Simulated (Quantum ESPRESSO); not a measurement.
# Electron bands of CdSe

CdSe, cubic, space group F4̄3m (No. 216), a = 6.050 Å. The bands below were taken from a PBE calculation by Quantum ESPRESSO (a plane-wave cutoff of 1415 eV). Dots are the computed points. Zero is the top of the valence band.

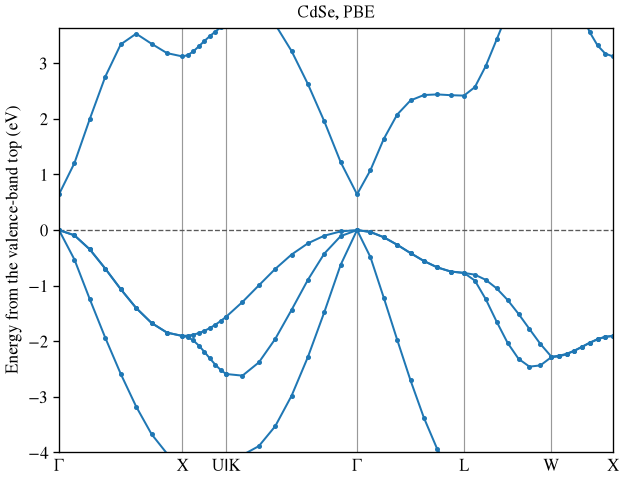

Both band edges lie at Γ on this path. The smallest gap on the path, 0.64 eV, is a vertical one to within 0.01 eV. Gaps from PBE tend to fall short of measured ones, often by a third or more. Spin–orbit coupling isn't included.

| point | highest filled (eV) | lowest empty (eV) | difference (eV) |
| --- | --- | --- | --- |
| Γ | 0.00 | 0.64 | 0.64 |
| X | −1.90 | 3.12 | 5.03 |
| U | −1.56 | 3.72 | 5.28 |
| K | −1.56 | 3.72 | 5.28 |
| L | −0.77 | 2.42 | 3.19 |
| W | −2.27 | 5.11 | 7.38 |

Some of these levels lie outside the frame of the plot.

Wall times in the study that this comes from, which may hold more runs than are used here (Quantum ESPRESSO's pw.x, PBE, CdSe, 2 atoms, cutoff 104 Ry), all on 4 MPI ranks of Intel Xeon 6975P-C (Granite Rapids), shared host:

| run | k-mesh | wall time |
| --- | --- | --- |
| SCF | 6×6×6 | 14 s |
| bands at fixed density | – | 9.9 s |

Each time is that of one step. Some steps read the files of earlier runs, which need not all be listed here.

[This study's Quantum ESPRESSO runs used version 7.5.]
